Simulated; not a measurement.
# Which axis? Three views of LaCu₆

LaCu₆, orthorhombic, space group Pnma (No. 62); a = 8.171 Å, b = 5.143 Å and c = 10.247 Å. The picture shows the structure after relaxing cell and atoms with PBE.

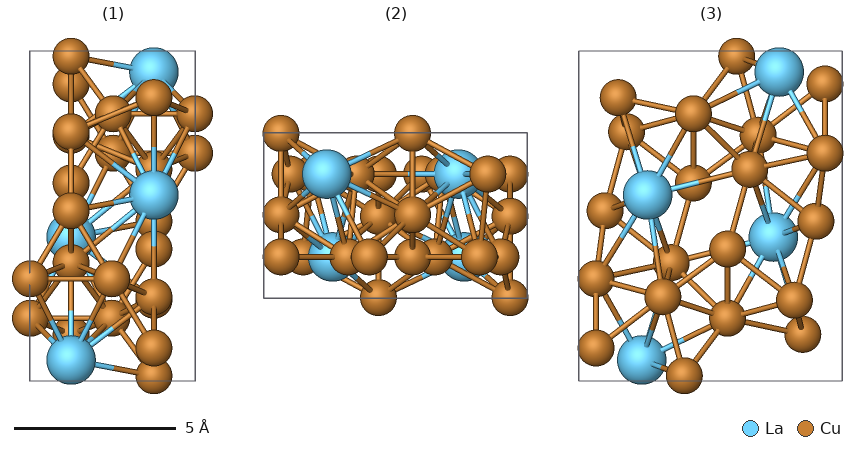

**Panel (1) looks down which axis?** Down a: its outline is spanned by b and c (5.14 by 10.25 Å), which the scale bar confirms.

**Panel (2) looks down which axis?** Down c: its outline is spanned by a and b (8.17 by 5.14 Å), which the scale bar confirms.

**Panel (3) looks down which axis?** Down b: its outline is spanned by a and c (8.17 by 10.25 Å), which the scale bar confirms.

Whether LaCu₆ takes this structure at room conditions isn't tested here.

Cost of the run (cell relaxation, PBE, LaCu6, 28 atoms, k-mesh 5×8×4, cutoff 420 eV): 13 min of wall time on 4 threads of Arm Neoverse V2, shared host.
